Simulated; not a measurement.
# HfS₂ splits light in two

HfS₂ in the trigonal space group P3̄m1; a = 3.640 Å and c = 6.056 Å. The run used r²SCAN, from independent transitions between the bands, on a mesh of 9 × 9 × 4 k-points.

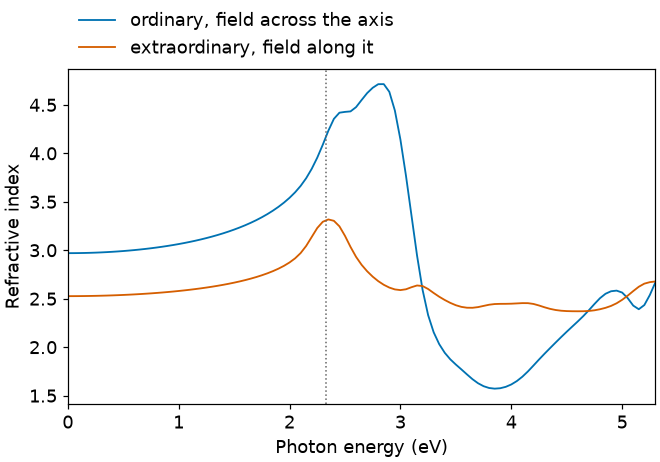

| photon energy (eV) | ordinary | extraordinary | difference |
| --- | --- | --- | --- |
| 0 | 2.969 | 2.525 | −0.444 |
| 1 | 3.063 | 2.579 | −0.484 |
| 2 | 3.540 | 2.873 | −0.667 |

In this calculation the crystal is optically negative below the gap: light polarised along the optic axis sees the lower index, and the difference far below the gap is −0.444. At 2.2 eV, just below the smallest vertical gap on the mesh of 2.33 eV, it is −0.703. The dotted line marks that gap. Local fields are left out. They act differently on the two directions and can change the difference.

Weak waves in the curves can still stem from the k-mesh. Excitons, which would raise the index near the gap, are left out. The smallest gap of all, 1.56 eV on the mesh, is indirect; the weak absorption that sets in there needs phonons and is missing here. Two errors of the gap work against each other: r²SCAN as a rule makes it too small, and leaving out spin–orbit coupling, which is sizeable for Hf, as a rule makes it too large.

Measured cost: 58 s on 4 threads of Intel Xeon Platinum 8488C (Sapphire Rapids), shared host (SCF and optical response, r2SCAN, HfS2, 3 atoms, k-mesh 7×7×4, cutoff 500 eV, dense mesh 9×9×4).
